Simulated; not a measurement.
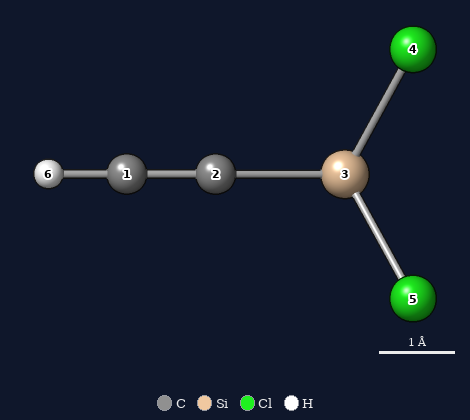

*The starting structure (ball-and-stick view, seen on its broad side; atoms are numbered from 1 in the order of the input).*

Bond lengths as drawn: Cl–Si 2.04 Å, C–C 1.21 Å, C–H 1.07 Å and C–Si 1.80 Å.

Run report: C2HCl2Si, molecular dynamics (part 1 of 2)

System: C2HCl2Si, multiplicity 2, SMILES C#C[Si](Cl)Cl.
Method: UKS r2SCAN/6-31G*.

The geometry comes from this level: PBE0-D4/def2-TZVP. Figures and captions count atoms from 1; the log counts them from 0 in places.

### Input file
```yaml
crystal:
  periodic: [false, false, false]
  atoms:
    - {symbol: C, position_ang: [1.324474, 0.483502, 1.111461]}
    - {symbol: C, position_ang: [0.521516, 0.095405, 0.297223]}
    - {symbol: Si, position_ang: [-0.504370, -0.583750, -1.021818]}
    - {symbol: Cl, position_ang: [-1.914037, -1.830641, -0.226120]}
    - {symbol: Cl, position_ang: [-1.405986, 0.936977, -2.046264]}
    - {symbol: H, position_ang: [2.020403, 0.834506, 1.839419]}
basis:
  gaussian: {orbitals: "6-31G*"}
magnetization: {spin_polarized: true, initial_magnetization: 1}
hamiltonian: {xc: {name: r2SCAN}}
md: {timestep: 0.5 fs, n_steps: 50, ensemble: nvt_langevin, temperature: 1500, initial_velocities: maxwell_boltzmann, friction: 0.01, seed: 705}
```

Run on 4 threads of Arm Neoverse V2, 23 GiB of memory available, shared host.

Command:
```bash
dft run in.yaml --threads 4 --pin off --events-out ev --progress --plain --max-ram 10444MiB
```

### Output
```
Functional definition: r2SCAN
  name "r2SCAN"
  cite "Furness, Kaplan, Ning, Perdew & Sun, J. Phys. Chem. Lett. 11, 8208 (2020) doi:10.1021/acs.jpclett.0c02405"
  cite "Furness, Kaplan, Ning, Perdew & Sun, J. Phys. Chem. Lett. 11, 9248 (2020) doi:10.1021/acs.jpclett.0c03077"
  parent r2scan
  parameter k0 = 0.174
  parameter k1 = 0.065
  parameter a1 = 4.9479
  exchange = r2scan_x(k0 = k0, k1 = k1, a1 = a1)
  correlation = r2scan_c
1018 factors; their error is unknown
mean field evaluation 1: about -35002.7623 eV, gradient 3.0e1 eV
mean field evaluation 2: about -34981.7356 eV, gradient 6.0e1 eV
mean field evaluation 4: about -35007.0410 eV, gradient 1.3e1 eV
mean field evaluation 8: about -35007.9087 eV, gradient 9.0e-2 eV
mean field evaluation 16: about -35007.8492 eV, gradient 7.1e-4 eV
mean field -35007.84917157 eV, -1286.5147278826 hartree, gradient 7.3e-5 eV, S^2 0.754467; 0 other end points of the search recorded, 0 dependent functions left out
the calculation of the forces begins
reference -35007.84918126 eV, -1286.5147282390 hartree; 31, 30 occupied and 58, 59 virtual orbitals, 1018 factors
md step     0: t =     0.00 fs  T =  1250.0 K  F+E_penalty+E_count = -35007.84917157 eV  E_kin = 0.969450 eV  (37 SCF iters)
these checks for a lower state are left out or cut short: starts, cluster_reference, orbital_swaps, neighbouring_geometries, increment
1018 factors; their error is unknown
mean field -35007.81966289 eV, -1286.5136434586 hartree, gradient 2.4e-5 eV, S^2 0.754104; 0 other end points of the search recorded, 0 dependent functions left out
the calculation of the forces begins
reference -35007.81967258 eV, -1286.5136438149 hartree; 31, 30 occupied and 58, 59 virtual orbitals, 1018 factors
md step     1: t =     0.50 fs  T =  1174.4 K  F+E_penalty+E_count = -35007.81966289 eV  E_kin = 0.910787 eV  (45 SCF iters)
[... from here on the SCF iterations and repeated set-up lines of each step are left out, up to the last step ...]
md step     2: t =     1.00 fs  T =  1107.9 K  F+E_penalty+E_count = -35007.77363448 eV  E_kin = 0.859239 eV  (44 SCF iters)
md step     3: t =     1.50 fs  T =   958.1 K  F+E_penalty+E_count = -35007.72178676 eV  E_kin = 0.743081 eV  (44 SCF iters)
md step     4: t =     2.00 fs  T =   826.5 K  F+E_penalty+E_count = -35007.67350006 eV  E_kin = 0.641031 eV  (43 SCF iters)
md step     5: t =     2.50 fs  T =   722.4 K  F+E_penalty+E_count = -35007.63352076 eV  E_kin = 0.560280 eV  (41 SCF iters)
md step     6: t =     3.00 fs  T =   615.6 K  F+E_penalty+E_count = -35007.60970533 eV  E_kin = 0.477404 eV  (41 SCF iters)
md step     7: t =     3.50 fs  T =   661.6 K  F+E_penalty+E_count = -35007.60760806 eV  E_kin = 0.513090 eV  (42 SCF iters)
md step     8: t =     4.00 fs  T =   675.1 K  F+E_penalty+E_count = -35007.62185461 eV  E_kin = 0.523599 eV  (43 SCF iters)
md step     9: t =     4.50 fs  T =   708.6 K  F+E_penalty+E_count = -35007.64746165 eV  E_kin = 0.549586 eV  (42 SCF iters)
md step    10: t =     5.00 fs  T =   757.4 K  F+E_penalty+E_count = -35007.68120222 eV  E_kin = 0.587404 eV  (43 SCF iters)
md step    11: t =     5.50 fs  T =   969.3 K  F+E_penalty+E_count = -35007.71321187 eV  E_kin = 0.751781 eV  (43 SCF iters)
md step    12: t =     6.00 fs  T =   954.1 K  F+E_penalty+E_count = -35007.73355263 eV  E_kin = 0.739933 eV  (44 SCF iters)
md step    13: t =     6.50 fs  T =   993.0 K  F+E_penalty+E_count = -35007.73973466 eV  E_kin = 0.770153 eV  (44 SCF iters)
md step    14: t =     7.00 fs  T =  1015.6 K  F+E_penalty+E_count = -35007.72894346 eV  E_kin = 0.787624 eV  (44 SCF iters)
md step    15: t =     7.50 fs  T =   993.4 K  F+E_penalty+E_count = -35007.70112482 eV  E_kin = 0.770457 eV  (46 SCF iters)
md step    16: t =     8.00 fs  T =   884.2 K  F+E_penalty+E_count = -35007.66097965 eV  E_kin = 0.685726 eV  (48 SCF iters)
md step    17: t =     8.50 fs  T =   845.1 K  F+E_penalty+E_count = -35007.61104711 eV  E_kin = 0.655413 eV  (41 SCF iters)
md step    18: t =     9.00 fs  T =   670.9 K  F+E_penalty+E_count = -35007.55985893 eV  E_kin = 0.520321 eV  (50 SCF iters)
md step    19: t =     9.50 fs  T =   653.3 K  F+E_penalty+E_count = -35007.51919109 eV  E_kin = 0.506699 eV  (50 SCF iters)
md step    20: t =    10.00 fs  T =   577.8 K  F+E_penalty+E_count = -35007.49220114 eV  E_kin = 0.448154 eV  (50 SCF iters)
md step    21: t =    10.50 fs  T =   581.4 K  F+E_penalty+E_count = -35007.48226035 eV  E_kin = 0.450894 eV  (36 SCF iters)
md step    22: t =    11.00 fs  T =   543.1 K  F+E_penalty+E_count = -35007.48470994 eV  E_kin = 0.421181 eV  (38 SCF iters)
md step    23: t =    11.50 fs  T =   574.0 K  F+E_penalty+E_count = -35007.49695251 eV  E_kin = 0.445156 eV  (48 SCF iters)
md step    24: t =    12.00 fs  T =   660.6 K  F+E_penalty+E_count = -35007.52160381 eV  E_kin = 0.512314 eV  (50 SCF iters)
md step    25: t =    12.50 fs  T =   627.2 K  F+E_penalty+E_count = -35007.55231331 eV  E_kin = 0.486455 eV  (47 SCF iters)
md step    26: t =    13.00 fs  T =   676.4 K  F+E_penalty+E_count = -35007.58181372 eV  E_kin = 0.524591 eV  (48 SCF iters)
md step    27: t =    13.50 fs  T =   742.7 K  F+E_penalty+E_count = -35007.60838196 eV  E_kin = 0.575987 eV  (48 SCF iters)
md step    28: t =    14.00 fs  T =   702.4 K  F+E_penalty+E_count = -35007.62907486 eV  E_kin = 0.544780 eV  (47 SCF iters)
md step    29: t =    14.50 fs  T =   699.0 K  F+E_penalty+E_count = -35007.64118389 eV  E_kin = 0.542130 eV  (47 SCF iters)
md step    30: t =    15.00 fs  T =   661.4 K  F+E_penalty+E_count = -35007.64132196 eV  E_kin = 0.512981 eV  (45 SCF iters)
md step    31: t =    15.50 fs  T =   656.1 K  F+E_penalty+E_count = -35007.62995375 eV  E_kin = 0.508872 eV  (45 SCF iters)
md step    32: t =    16.00 fs  T =   663.5 K  F+E_penalty+E_count = -35007.61133345 eV  E_kin = 0.514566 eV  (45 SCF iters)
md step    33: t =    16.50 fs  T =   564.0 K  F+E_penalty+E_count = -35007.59222012 eV  E_kin = 0.437396 eV  (46 SCF iters)
md step    34: t =    17.00 fs  T =   619.9 K  F+E_penalty+E_count = -35007.57720400 eV  E_kin = 0.480733 eV  (44 SCF iters)
md step    35: t =    17.50 fs  T =   615.7 K  F+E_penalty+E_count = -35007.56732189 eV  E_kin = 0.477476 eV  (40 SCF iters)
md step    36: t =    18.00 fs  T =   611.7 K  F+E_penalty+E_count = -35007.56124222 eV  E_kin = 0.474383 eV  (43 SCF iters)
md step    37: t =    18.50 fs  T =   629.4 K  F+E_penalty+E_count = -35007.56448816 eV  E_kin = 0.488155 eV  (44 SCF iters)
md step    38: t =    19.00 fs  T =   684.2 K  F+E_penalty+E_count = -35007.57649956 eV  E_kin = 0.530641 eV  (44 SCF iters)
md step    39: t =    19.50 fs  T =   719.7 K  F+E_penalty+E_count = -35007.59060309 eV  E_kin = 0.558193 eV  (45 SCF iters)
md step    40: t =    20.00 fs  T =   736.8 K  F+E_penalty+E_count = -35007.60286212 eV  E_kin = 0.571420 eV  (45 SCF iters)
md step    41: t =    20.50 fs  T =   879.3 K  F+E_penalty+E_count = -35007.61456666 eV  E_kin = 0.681954 eV  (46 SCF iters)
md step    42: t =    21.00 fs  T =   861.3 K  F+E_penalty+E_count = -35007.62940933 eV  E_kin = 0.667970 eV  (45 SCF iters)
md step    43: t =    21.50 fs  T =   934.1 K  F+E_penalty+E_count = -35007.64519909 eV  E_kin = 0.724415 eV  (45 SCF iters)
md step    44: t =    22.00 fs  T =   839.9 K  F+E_penalty+E_count = -35007.65605772 eV  E_kin = 0.651397 eV  (46 SCF iters)
md step    45: t =    22.50 fs  T =   784.4 K  F+E_penalty+E_count = -35007.65625658 eV  E_kin = 0.608316 eV  (45 SCF iters)
md step    46: t =    23.00 fs  T =   687.4 K  F+E_penalty+E_count = -35007.64054370 eV  E_kin = 0.533147 eV  (46 SCF iters)
md step    47: t =    23.50 fs  T =   706.5 K  F+E_penalty+E_count = -35007.60758672 eV  E_kin = 0.547932 eV  (46 SCF iters)
md step    48: t =    24.00 fs  T =   551.6 K  F+E_penalty+E_count = -35007.56553170 eV  E_kin = 0.427806 eV  (47 SCF iters)
md step    49: t =    24.50 fs  T =   470.4 K  F+E_penalty+E_count = -35007.52559827 eV  E_kin = 0.364814 eV  (48 SCF iters)
these checks for a lower state are left out or cut short: starts, cluster_reference, orbital_swaps, neighbouring_geometries, increment
1018 factors; their error is unknown
mean field evaluation 416: about -35007.4908 eV, gradient 1.4e-5 eV
mean field -35007.49079056 eV, -1286.5015576236 hartree, gradient 1.4e-5 eV, S^2 0.756512; 0 other end points of the search recorded, 0 dependent functions left out
the calculation of the forces begins
reference -35007.49080023 eV, -1286.5015579790 hartree; 31, 30 occupied and 58, 59 virtual orbitals, 1018 factors
1018 factors; their error is unknown
mean field -35007.49079056 eV, -1286.5015576236 hartree, gradient 1.3e-5 eV, S^2 0.756512; 1 other end points of the search recorded, 0 dependent functions left out
the calculation of the forces begins
reference -35007.49080023 eV, -1286.5015579790 hartree; 31, 30 occupied and 58, 59 virtual orbitals, 1018 factors
md step    50: t =    25.00 fs  T =   369.8 K  F+E_penalty+E_count = -35007.49079056 eV  E_kin = 0.286793 eV  (42 SCF iters)
```

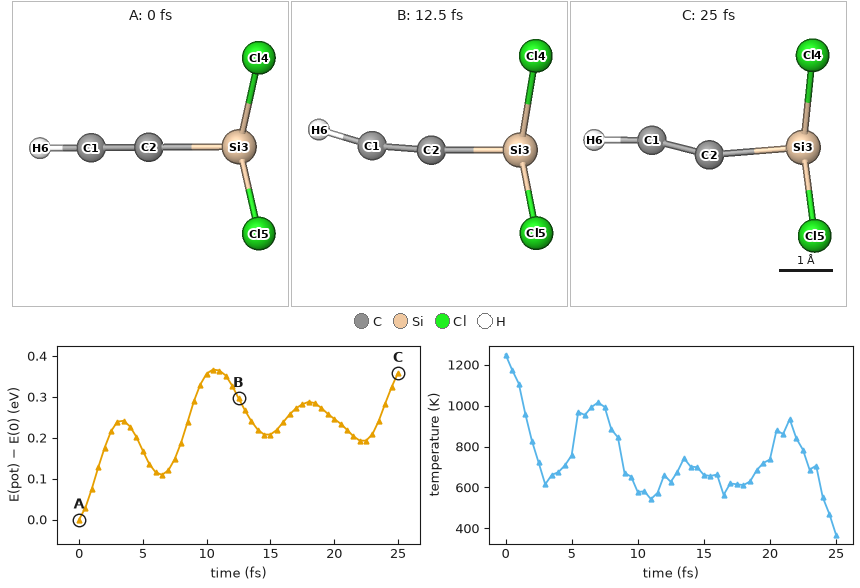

*Frames of the molecular dynamics (ball-and-stick, seen at a tilt) above the curves, on which the letters mark them.*

The trajectory kept here has 51 frames over 25 fs. The temperature starts at 1250 K, ranges from 370 to 1250 K and averages 681 K over the second half. The potential energy ends 0.358 eV above its first value. After an unweighted best fit of the last frame on the first, the root-mean-square displacement is 0.14 Å.

```
Total energy: -35007.49080023 eV, -1286.5015579790 hartree
Atom 0 at     1.190763     0.300845     1.169386 Å, force    -0.936805     0.993627    -0.921321 eV/Å
Atom 1 at     0.403043     0.163964     0.189906 Å, force     2.379205    -0.634383     2.454167 eV/Å
Atom 2 at    -0.494050    -0.730770    -1.127539 Å, force    -0.334189     1.006174     0.849806 eV/Å
Atom 3 at    -1.984691    -1.789741    -0.125340 Å, force     0.146500    -0.020274    -0.382499 eV/Å
Atom 4 at    -1.273692     0.907514    -2.143163 Å, force    -0.167119    -0.346047    -0.397410 eV/Å
Atom 5 at     1.790183     0.750106     2.027066 Å, force    -1.087592    -0.999098    -1.602743 eV/Å
Dipole moment:     0.444659    -0.037523     0.193751 e Å
```

### Trajectory as extended XYZ (Å, eV, eV/Å), 51 frames, from step=0 to step=50
```
6
Properties=species:S:1:pos:R:3:forces:R:3 step=0 time_fs=0.0 energy=-35007.84917 temperature=1250.0
C     1.3245    0.4835    1.1115    0.8182   0.3603   0.7763
C     0.5215    0.0954    0.2972   -0.8835  -0.4143  -0.8766
Si   -0.5044   -0.5837   -1.0218    0.4231  -0.0401   0.0573
Cl   -1.9140   -1.8306   -0.2261   -0.2634  -0.2374   0.1407
Cl   -1.4060    0.9370   -2.0463   -0.1688   0.2787  -0.1987
H     2.0204    0.8345    1.8394    0.0744   0.0528   0.1010
6
Properties=species:S:1:pos:R:3:forces:R:3 step=1 time_fs=0.5 energy=-35007.81966 temperature=1174.4
C     1.3203    0.4758    1.1064    1.6272   0.7527   1.6784
C     0.5244    0.0988    0.2993   -1.8984  -0.9231  -1.9548
Si   -0.5048   -0.5828   -1.0233    0.4930  -0.0869   0.1813
Cl   -1.9176   -1.8279   -0.2240   -0.2328  -0.2075   0.1282
Cl   -1.4008    0.9355   -2.0464   -0.2101   0.3446  -0.2448
H     1.9958    0.8173    1.8507    0.2211   0.1202   0.2116
6
Properties=species:S:1:pos:R:3:forces:R:3 step=2 time_fs=1.0 energy=-35007.77363 temperature=1107.9
C     1.3162    0.4683    1.1019    2.5264   1.1712   2.6773
C     0.5268    0.1020    0.3013   -2.8962  -1.4058  -3.0198
Si   -0.5048   -0.5822   -1.0248    0.5460  -0.1357   0.2959
Cl   -1.9212   -1.8250   -0.2219   -0.1998  -0.1778   0.1134
Cl   -1.3958    0.9340   -2.0463   -0.2490   0.4074  -0.2908
H     1.9744    0.8002    1.8639    0.2726   0.1407   0.2239
6
Properties=species:S:1:pos:R:3:forces:R:3 step=3 time_fs=1.5 energy=-35007.72179 temperature=958.1
C     1.3126    0.4610    1.0981    3.3608   1.5391   3.6150
C     0.5282    0.1048    0.3024   -3.7518  -1.8020  -3.9388
Si   -0.5045   -0.5815   -1.0264    0.5814  -0.1921   0.3980
Cl   -1.9248   -1.8222   -0.2196   -0.1654  -0.1480   0.0962
Cl   -1.3908    0.9326   -2.0461   -0.2882   0.4701  -0.3390
H     1.9571    0.7824    1.8777    0.2633   0.1330   0.1686
6
Properties=species:S:1:pos:R:3:forces:R:3 step=4 time_fs=2.0 energy=-35007.67350 temperature=826.5
C     1.3092    0.4545    1.0950    4.0020   1.8034   4.3506
C     0.5286    0.1071    0.3023   -4.4028  -2.0883  -4.6463
Si   -0.5043   -0.5808   -1.0282    0.5994  -0.2589   0.4809
Cl   -1.9280   -1.8197   -0.2173   -0.1320  -0.1192   0.0776
Cl   -1.3858    0.9313   -2.0461   -0.3281   0.5321  -0.3881
H     1.9417    0.7653    1.8896    0.2614   0.1308   0.1255
6
Properties=species:S:1:pos:R:3:forces:R:3 step=5 time_fs=2.5 energy=-35007.63352 temperature=722.4
C     1.3062    0.4485    1.0927    4.4371   1.9601   4.8615
C     0.5281    0.1089    0.3015   -4.8582  -2.2716  -5.1500
Si   -0.5039   -0.5798   -1.0300    0.6025  -0.3347   0.5461
Cl   -1.9306   -1.8172   -0.2149   -0.1002  -0.0917   0.0579
Cl   -1.3811    0.9301   -2.0466   -0.3674   0.5932  -0.4367
H     1.9283    0.7475    1.8994    0.2863   0.1446   0.1212
6
Properties=species:S:1:pos:R:3:forces:R:3 step=6 time_fs=3.0 energy=-35007.60971 temperature=615.6
C     1.3044    0.4436    1.0910    4.6232   1.9983   5.1092
C     0.5269    0.1104    0.2999   -5.0636  -2.3358  -5.3926
Si   -0.5033   -0.5786   -1.0319    0.5901  -0.4154   0.5961
Cl   -1.9328   -1.8150   -0.2123   -0.0674  -0.0634   0.0363
Cl   -1.3767    0.9290   -2.0473   -0.4044   0.6497  -0.4827
H     1.9162    0.7293    1.9094    0.3221   0.1665   0.1337
6
Properties=species:S:1:pos:R:3:forces:R:3 step=7 time_fs=3.5 energy=-35007.60761 temperature=661.6
C     1.3036    0.4400    1.0901    4.5398   1.9242   5.0870
C     0.5250    0.1110    0.2972   -4.9697  -2.2705  -5.3250
Si   -0.5029   -0.5775   -1.0341    0.5652  -0.5043   0.6296
Cl   -1.9349   -1.8130   -0.2096   -0.0346  -0.0342   0.0130
Cl   -1.3724    0.9282   -2.0484   -0.4406   0.7036  -0.5269
H     1.9040    0.7121    1.9214    0.3399   0.1812   0.1223
6
Properties=species:S:1:pos:R:3:forces:R:3 step=8 time_fs=4.0 energy=-35007.62185 temperature=675.1
C     1.3037    0.4370    1.0894    4.2378   1.7660   4.8477
C     0.5223    0.1106    0.2936   -4.6341  -2.1058  -5.0049
Si   -0.5027   -0.5768   -1.0368    0.5361  -0.6001   0.6508
Cl   -1.9369   -1.8112   -0.2071   -0.0056  -0.0079  -0.0095
Cl   -1.3679    0.9273   -2.0497   -0.4786   0.7595  -0.5731
H     1.8905    0.6968    1.9353    0.3443   0.1882   0.0889
6
Properties=species:S:1:pos:R:3:forces:R:3 step=9 time_fs=4.5 energy=-35007.64746 temperature=708.6
C     1.3048    0.4343    1.0892    3.7367   1.5343   4.3999
C     0.5191    0.1095    0.2890   -4.0857  -1.8544  -4.4589
Si   -0.5023   -0.5760   -1.0398    0.4974  -0.7176   0.6641
Cl   -1.9388   -1.8097   -0.2048    0.0253   0.0192  -0.0339
Cl   -1.3633    0.9260   -2.0508   -0.5222   0.8259  -0.6267
H     1.8769    0.6840    1.9492    0.3486   0.1926   0.0554
6
Properties=species:S:1:pos:R:3:forces:R:3 step=10 time_fs=5.0 energy=-35007.68120 temperature=757.4
C     1.3066    0.4322    1.0896    3.0488   1.2277   3.7543
C     0.5151    0.1077    0.2834   -3.3131  -1.5078  -3.6715
Si   -0.5013   -0.5748   -1.0431    0.4355  -0.8639   0.6619
Cl   -1.9405   -1.8084   -0.2026    0.0628   0.0509  -0.0630
Cl   -1.3589    0.9243   -2.0519   -0.5705   0.9011  -0.6867
H     1.8653    0.6715    1.9632    0.3365   0.1921   0.0051
6
Properties=species:S:1:pos:R:3:forces:R:3 step=11 time_fs=5.5 energy=-35007.71321 temperature=969.3
C     1.3091    0.4307    1.0906    2.2087   0.8559   2.9465
C     0.5101    0.1063    0.2767   -2.3736  -1.0927  -2.7027
Si   -0.5000   -0.5738   -1.0465    0.3547  -1.0172   0.6393
Cl   -1.9423   -1.8070   -0.2004    0.1023   0.0828  -0.0931
Cl   -1.3544    0.9224   -2.0534   -0.6189   0.9749  -0.7489
H     1.8537    0.6569    1.9782    0.3268   0.1963  -0.0411
6
Properties=species:S:1:pos:R:3:forces:R:3 step=12 time_fs=6.0 energy=-35007.73355 temperature=954.1
C     1.3117    0.4295    1.0923    1.2960   0.4627   2.0459
C     0.5043    0.1055    0.2698   -1.3779  -0.6622  -1.6707
Si   -0.4984   -0.5732   -1.0500    0.2674  -1.1671   0.6073
Cl   -1.9438   -1.8058   -0.1985    0.1400   0.1120  -0.1228
Cl   -1.3496    0.9200   -2.0555   -0.6664   1.0453  -0.8118
H     1.8405    0.6430    1.9931    0.3408   0.2093  -0.0479
6
Properties=species:S:1:pos:R:3:forces:R:3 step=13 time_fs=6.5 energy=-35007.73974 temperature=993.0
C     1.3136    0.4287    1.0949    0.3943   0.0855   1.1489
C     0.4975    0.1039    0.2633   -0.3711  -0.2335  -0.6211
Si   -0.4963   -0.5732   -1.0536    0.1664  -1.3079   0.5581
Cl   -1.9449   -1.8049   -0.1966    0.1740   0.1370  -0.1526
Cl   -1.3449    0.9175   -2.0580   -0.7061   1.1031  -0.8672
H     1.8274    0.6318    2.0078    0.3425   0.2158  -0.0661
6
Properties=species:S:1:pos:R:3:forces:R:3 step=14 time_fs=7.0 energy=-35007.72894 temperature=1015.6
C     1.3154    0.4281    1.0979   -0.4559  -0.2664   0.3089
C     0.4904    0.1016    0.2569    0.6128   0.1844   0.4141
Si   -0.4942   -0.5736   -1.0572    0.0567  -1.4428   0.4928
Cl   -1.9457   -1.8042   -0.1946    0.2048   0.1593  -0.1821
Cl   -1.3401    0.9153   -2.0607   -0.7407   1.1517  -0.9165
H     1.8149    0.6217    2.0229    0.3224   0.2138  -0.1172
6
Properties=species:S:1:pos:R:3:forces:R:3 step=15 time_fs=7.5 energy=-35007.70112 temperature=993.4
C     1.3174    0.4274    1.1005   -1.2188  -0.5793  -0.4460
C     0.4837    0.0990    0.2503    1.5169   0.5674   1.3748
Si   -0.4921   -0.5744   -1.0609   -0.0556  -1.5778   0.4264
Cl   -1.9467   -1.8037   -0.1921    0.2370   0.1835  -0.2134
Cl   -1.3350    0.9132   -2.0634   -0.7746   1.1978  -0.9646
H     1.8041    0.6129    2.0365    0.2950   0.2083  -0.1773
```

Run time: the run behind this (6 atoms in its input) needed 2.7 min on 4 threads of Arm Neoverse V2. The machine was shared, so the time is rough. The program was a development build.
